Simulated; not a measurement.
## C₃H₆Al (charge +1): geometry relaxation

System: C₃H₆Al, charge +1.
Method: RKS PBE0-D4/def2-TZVP.

Figures and captions count atoms from 1; the log counts them from 0 in places.

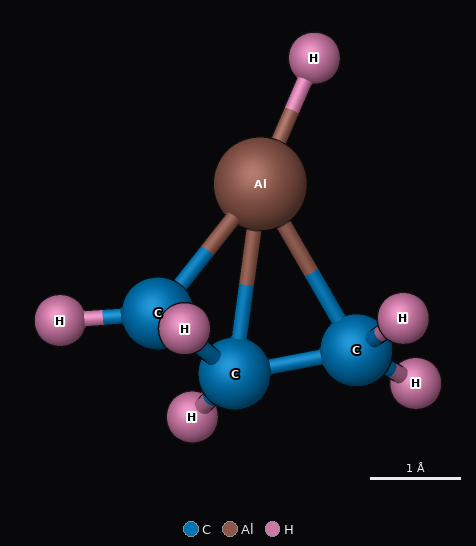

Fig. 1: The input geometry (ball-and-stick view, seen at a tilt). Sticks mark near contacts.

### The input
```yaml
crystal:
  periodic: [false, false, false]
  atoms:
    - {symbol: C, position_ang: [-0.770787, 0.329833, -1.133679]}
    - {symbol: C, position_ang: [-0.197113, -0.842719, -0.660675]}
    - {symbol: C, position_ang: [1.156612, -0.821077, -0.057460]}
    - {symbol: Al, position_ang: [0.272636, 0.744757, 0.737468]}
    - {symbol: H, position_ang: [-1.813672, 0.399857, -1.477799]}
    - {symbol: H, position_ang: [-0.111421, 1.180918, -1.450678]}
    - {symbol: H, position_ang: [-0.853065, -1.718628, -0.489722]}
    - {symbol: H, position_ang: [1.489526, -1.723769, 0.480496]}
    - {symbol: H, position_ang: [1.957473, -0.424574, -0.721212]}
    - {symbol: H, position_ang: [-0.086330, 1.965480, 1.651960]}
basis:
  gaussian: {orbitals: def2-TZVP}
total_charge: 1
hamiltonian: {xc: pbe0, dispersion: d4}
relax: {f_tol: 0.005, max_steps: 200}
```

Command:
```bash
dft run in.yaml --threads 2 --pin off --events-out ev --progress --plain --max-ram 4352MiB
```

### What the program printed
```
Functional definition: PBE0
  name "PBE0"
  cite "Adamo & Barone, J. Chem. Phys. 110, 6158 (1999) doi:10.1063/1.478522"
  cite "Perdew, Burke & Ernzerhof, Phys. Rev. Lett. 77, 3865 (1996) doi:10.1103/PhysRevLett.77.3865"
  parent pbe
  parameter a = 0.25
  parameter kappa = 0.804
  parameter beta = 0.06672455060314922
  exchange = (1 - a)*pbe_x(kappa = kappa, mu = beta*pi^2/3) + a*exact_x
  correlation = pbe_c(beta = beta)
1083 factors; their error is unknown
mean field evaluation 1: about -9775.0566 eV, gradient 8.1e1 eV
mean field evaluation 2: about -9748.0585 eV, gradient 1.2e2 eV
mean field evaluation 4: about -9791.3069 eV, gradient 1.3e1 eV
mean field evaluation 8: about -9791.7066 eV, gradient 2.3e-1 eV
mean field evaluation 16: about -9791.7067 eV, gradient 2.4e-4 eV
mean field -9791.70673387 eV, -359.8385854124 hartree, gradient 2.7e-5 eV, S^2 0.000000; 0 other end points of the search recorded, 0 dependent functions left out
the calculation of the forces begins
reference -9791.70676637 eV, -359.8385866069 hartree; 18, 18 occupied and 148, 148 virtual orbitals, 1083 factors
relax step   1: F+E_penalty+E_count = -9791.83233019 eV  Δ(F+E_penalty+E_count) = +0.000e0 eV  max|allowed force component| = 6.081e-1 eV/Å  Δτ_max = 0.0000 Å  (28 SCF iters, accepted)
these checks for a lower state are left out or cut short: starts, cluster_reference, orbital_swaps, neighbouring_geometries, increment
1083 factors; their error is unknown
mean field -9791.74752117 eV, -359.8400843183 hartree, gradient 1.2e-5 eV, S^2 0.000000; 0 other end points of the search recorded, 0 dependent functions left out
the calculation of the forces begins
reference -9791.74755356 eV, -359.8400855086 hartree; 18, 18 occupied and 148, 148 virtual orbitals, 1083 factors
relax step   2: F+E_penalty+E_count = -9791.87342089 eV  Δ(F+E_penalty+E_count) = -4.109e-2 eV  max|allowed force component| = 1.559e-1 eV/Å  Δτ_max = 0.0272 Å  (33 SCF iters, accepted)
these checks for a lower state are left out or cut short: starts, cluster_reference, orbital_swaps, neighbouring_geometries, increment
1083 factors; their error is unknown
mean field evaluation 32: about -9791.7514 eV, gradient 1.1e-5 eV
mean field -9791.75135038 eV, -359.8402250392 hartree, gradient 1.1e-5 eV, S^2 0.000000; 0 other end points of the search recorded, 0 dependent functions left out
the calculation of the forces begins
reference -9791.75138274 eV, -359.8402262283 hartree; 18, 18 occupied and 148, 148 virtual orbitals, 1083 factors
relax step   3: F+E_penalty+E_count = -9791.87735092 eV  Δ(F+E_penalty+E_count) = -3.930e-3 eV  max|allowed force component| = 3.929e-2 eV/Å  Δτ_max = 0.0105 Å  (32 SCF iters, accepted)
these checks for a lower state are left out or cut short: starts, cluster_reference, orbital_swaps, neighbouring_geometries, increment
1083 factors; their error is unknown
mean field -9791.75147145 eV, -359.8402294882 hartree, gradient 1.2e-5 eV, S^2 0.000000; 0 other end points of the search recorded, 0 dependent functions left out
the calculation of the forces begins
reference -9791.75150380 eV, -359.8402306771 hartree; 18, 18 occupied and 148, 148 virtual orbitals, 1083 factors
relax step   4: F+E_penalty+E_count = -9791.87747535 eV  Δ(F+E_penalty+E_count) = -1.244e-4 eV  max|allowed force component| = 7.927e-3 eV/Å  Δτ_max = 0.0040 Å  (34 SCF iters, accepted)
these checks for a lower state are left out or cut short: starts, cluster_reference, orbital_swaps, neighbouring_geometries, increment
1083 factors; their error is unknown
mean field -9791.75148621 eV, -359.8402300307 hartree, gradient 1.2e-5 eV, S^2 0.000000; 0 other end points of the search recorded, 0 dependent functions left out
the calculation of the forces begins
reference -9791.75151856 eV, -359.8402312196 hartree; 18, 18 occupied and 148, 148 virtual orbitals, 1083 factors
relax step   5: F+E_penalty+E_count = -9791.87748835 eV  Δ(F+E_penalty+E_count) = -1.300e-5 eV  max|allowed force component| = 3.910e-3 eV/Å  Δτ_max = 0.0012 Å  (33 SCF iters, accepted)
1083 factors; their error is unknown
mean field evaluation 64: about -9791.7515 eV, gradient 5.2e-2 eV
```

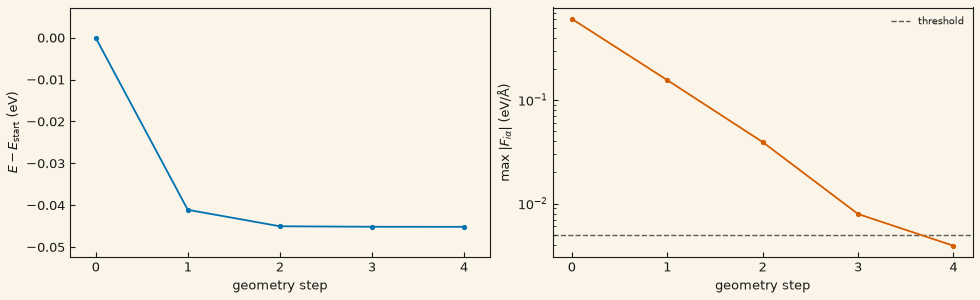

Fig. 2: Progress of the relaxation, step by step (the first geometry is step 0 here and step 1 in the log).

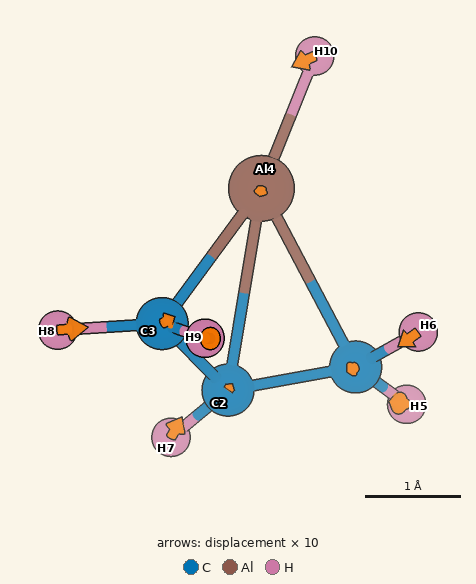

Fig. 3: The starting structure with the displacements as orange arrows, magnified 10 times (ball-and-stick view, seen at a tilt). The two geometries are laid on each other by the best rigid fit. Over 4 geometry steps the energy falls by 0.045 eV. The largest force component goes from 0.61 to 0.0039 eV/Å. The atom that moves furthest after the best rigid fit is H8 (0.035 Å). Largest moves by element: H 0.035 Å, C 0.018 Å, Al 0.012 Å. Among the contacts that change: C3–Al4 1.966 → 1.945 Å, C1–C2 1.388 → 1.369 Å, C1–H5 1.100 → 1.082 Å, C2–Al4 2.167 → 2.148 Å. (Atoms are counted from 1 in the order of the input.)

```
mean field -9791.75148621 eV, -359.8402300307 hartree, gradient 1.2e-5 eV, S^2 0.000000; 1 other end points of the search recorded, 0 dependent functions left out
the calculation of the forces begins
reference -9791.75151856 eV, -359.8402312196 hartree; 18, 18 occupied and 148, 148 virtual orbitals, 1083 factors
Total energy: -9791.87752070 eV, -359.8448617128 hartree
Atom 0 at    -0.759792     0.319803    -1.135296 Å, force     0.003641    -0.000408    -0.003761 eV/Å
Atom 1 at    -0.198179    -0.834077    -0.657450 Å, force    -0.003910     0.003154    -0.000984 eV/Å
Atom 2 at     1.146969    -0.806015    -0.057105 Å, force     0.001846    -0.003574     0.002385 eV/Å
Atom 3 at     0.265154     0.736797     0.732987 Å, force    -0.000125     0.000109     0.001872 eV/Å
Atom 4 at    -1.785474     0.389312    -1.471629 Å, force     0.000251     0.000115     0.000808 eV/Å
Atom 5 at    -0.105725     1.153585    -1.451788 Å, force    -0.002795    -0.000089    -0.000358 eV/Å
Atom 6 at    -0.842955    -1.694033    -0.481709 Å, force     0.001325    -0.000434     0.001509 eV/Å
Atom 7 at     1.470803    -1.696846     0.467781 Å, force    -0.000021     0.000334    -0.001332 eV/Å
Atom 8 at     1.926679    -0.417921    -0.721231 Å, force    -0.000405     0.000916     0.000116 eV/Å
Atom 9 at    -0.073621     1.939474     1.654138 Å, force     0.000192    -0.000122    -0.000255 eV/Å
Dipole moment:    -0.046271     0.140009     0.153113 e Å
```

### Trajectory as extended XYZ (Å, eV, eV/Å), 5 frames, from step=1 to step=5
```
10
Properties=species:S:1:pos:R:3:forces:R:3 step=1 energy=-9791.83233
C    -0.7708    0.3298   -1.1337    0.1278  -0.3178   0.0469
C    -0.1971   -0.8427   -0.6607   -0.3831   0.2653  -0.0866
C     1.1566   -0.8211   -0.0575    0.2109  -0.0121  -0.0292
Al    0.2726    0.7448    0.7375   -0.0369  -0.1102  -0.0722
H    -1.8137    0.3999   -1.4778    0.6081  -0.0565   0.2201
H    -0.1114    1.1809   -1.4507   -0.2630  -0.3966   0.1304
H    -0.8531   -1.7186   -0.4897    0.3512   0.4958  -0.0799
H     1.4895   -1.7238    0.4805   -0.2419   0.5032  -0.3109
H     1.9575   -0.4246   -0.7212   -0.4447  -0.2026   0.2933
H    -0.0863    1.9655    1.6520    0.0716  -0.1686  -0.1118
10
Properties=species:S:1:pos:R:3:forces:R:3 step=2 energy=-9791.87342
C    -0.7613    0.3228   -1.1314    0.0371  -0.0576  -0.0459
C    -0.1963   -0.8385   -0.6615   -0.1355   0.1315   0.0634
C     1.1494   -0.8093   -0.0583    0.0776  -0.0055  -0.0012
Al    0.2652    0.7414    0.7385    0.0122  -0.1145  -0.1073
H    -1.7917    0.3934   -1.4680    0.1559  -0.0136   0.0508
H    -0.1033    1.1568   -1.4565   -0.0920  -0.1153   0.0637
H    -0.8466   -1.7002   -0.4844    0.1094   0.1206  -0.0301
H     1.4752   -1.7035    0.4696   -0.0561   0.1334  -0.0812
H     1.9348   -0.4214   -0.7242   -0.1251  -0.0484   0.1003
H    -0.0814    1.9485    1.6549    0.0164  -0.0308  -0.0125
10
Properties=species:S:1:pos:R:3:forces:R:3 step=3 energy=-9791.87735
C    -0.7596    0.3194   -1.1352    0.0130  -0.0336   0.0328
C    -0.1990   -0.8348   -0.6558    0.0099   0.0393  -0.0374
C     1.1472   -0.8063   -0.0580   -0.0299   0.0194   0.0286
Al    0.2644    0.7382    0.7335    0.0165  -0.0341  -0.0167
H    -1.7841    0.3889   -1.4732   -0.0192   0.0056  -0.0054
H    -0.1050    1.1536   -1.4475    0.0070   0.0129  -0.0159
H    -0.8437   -1.6947   -0.4825   -0.0046  -0.0114   0.0104
H     1.4717   -1.6963    0.4667    0.0034  -0.0128   0.0123
H     1.9260   -0.4190   -0.7227    0.0062   0.0092  -0.0129
H    -0.0740    1.9412    1.6535   -0.0023   0.0055   0.0043
10
Properties=species:S:1:pos:R:3:forces:R:3 step=4 energy=-9791.87747
C    -0.7599    0.3198   -1.1349    0.0048  -0.0011  -0.0054
C    -0.1980   -0.8343   -0.6580   -0.0051   0.0079   0.0045
C     1.1469   -0.8060   -0.0573    0.0007  -0.0036   0.0063
Al    0.2652    0.7370    0.7328   -0.0007  -0.0028  -0.0009
H    -1.7856    0.3895   -1.4707   -0.0021   0.0004  -0.0023
H    -0.1056    1.1533   -1.4514   -0.0025   0.0040  -0.0009
H    -0.8428   -1.6942   -0.4829    0.0001  -0.0052   0.0034
H     1.4706   -1.6964    0.4683    0.0008  -0.0035  -0.0018
H     1.9267   -0.4182   -0.7211    0.0041   0.0029  -0.0038
H    -0.0736    1.9397    1.6537    0.0000   0.0009   0.0011
10
Properties=species:S:1:pos:R:3:forces:R:3 step=5 energy=-9791.87749
C    -0.7598    0.3198   -1.1353    0.0036  -0.0004  -0.0038
C    -0.1982   -0.8341   -0.6574   -0.0039   0.0032  -0.0010
C     1.1470   -0.8060   -0.0571    0.0018  -0.0036   0.0024
Al    0.2652    0.7368    0.7330   -0.0001   0.0001   0.0019
H    -1.7855    0.3893   -1.4716    0.0003   0.0001   0.0008
H    -0.1057    1.1536   -1.4518   -0.0028  -0.0001  -0.0004
H    -0.8430   -1.6940   -0.4817    0.0013  -0.0004   0.0015
H     1.4708   -1.6968    0.4678    0.0000   0.0003  -0.0013
H     1.9267   -0.4179   -0.7212   -0.0004   0.0009   0.0001
H    -0.0736    1.9395    1.6541    0.0002  -0.0001  -0.0003
```

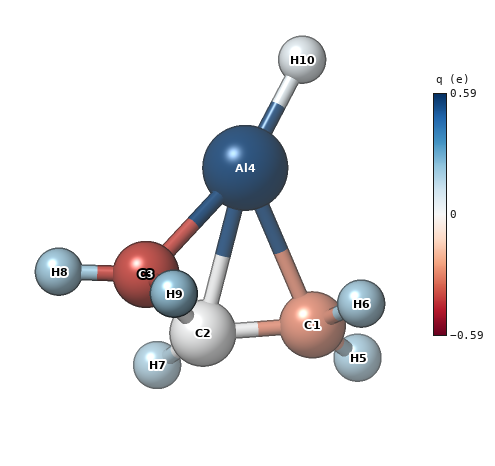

Fig. 4: Mulliken charges, as the colour of each atom (ball-and-stick view, seen at a tilt; atoms are numbered from 1 in the order of the input). By element: C −0.39 to +0.01, Al +0.56 and H +0.06 to +0.22 e.

### Summary

```json
{"quantity": "outcome", "value": "converged"}
{"quantity": "total energy", "value": "−9791.8775 eV"}
{"quantity": "mean-field energy", "value": "−9791.7515 eV"}
{"quantity": "dispersion energy", "value": "−0.1260 eV"}
{"quantity": "SCF solution under orbital rotations", "value": "stable"}
{"quantity": "largest force (length of the vector) at the end", "value": "0.005 eV/Å"}
{"quantity": "hardware", "value": "2 CPU threads, shared host"}
{"quantity": "wall time", "value": "19 s (CPU time 34 s)"}
{"quantity": "peak memory", "value": "0.38 GiB"}
```

Hardware: 2 threads of Intel Xeon at 2.3 GHz. The machine was shared, and the program was a development build.
